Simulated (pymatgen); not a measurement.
# VPO₅ seen with X-rays and with neutrons

VPO₅ (space group C2/c, No. 15), with a = 7.051 Å, b = 7.640 Å, c = 7.065 Å and β = 117.2° (computed by DFT). Both patterns were computed from this one structure by kinematic theory, for Co Kα radiation (1.7903 Å) and neutrons of 1 Å (nuclear scattering alone). The axis Q = 4π sin θ/λ doesn’t depend on the wavelength, so lines of the same planes stand at the same place.

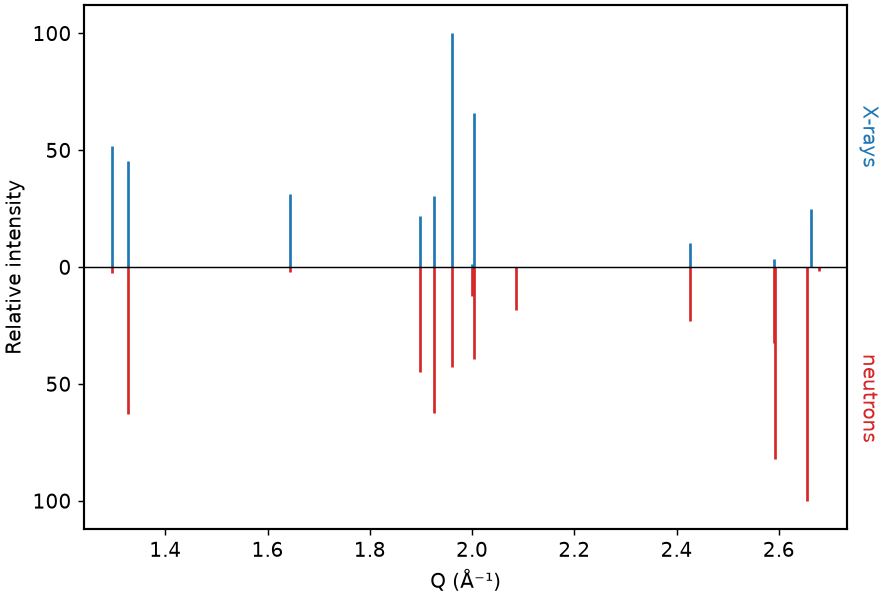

In the range that both cover, (112̄) (d = 3.203 Å) is the strongest line with X-rays and (222̄) (d = 2.366 Å) with neutrons. (021) goes from 31 % with X-rays to 62 % with neutrons. (112̄) goes from 100 % with X-rays to 43 % with neutrons. X-rays scatter from electrons, so V with 23 of them outweighs O with 8, and the atoms' scattering falls off towards high Q. Neutrons scatter from nuclei, without such a fall-off, and with scattering lengths that have nothing to do with the number of electrons: −0.4 fm for V, 5.1 fm for P and 5.8 fm for O. The negative sign of V means a phase opposite to that of the other nuclei. Both patterns are scaled to their strongest line in the range shown; lines under about 0.5 % are missing. Whether VPO₅ takes this structure at room conditions isn't tested here.

What the underlying runs cost (pymatgen, VPO5), all on 1 thread of Arm Neoverse V2, shared host:

| run | wall time |
| --- | --- |
| X-ray powder pattern | 1.1 s |
| neutron powder pattern | 1.1 s |
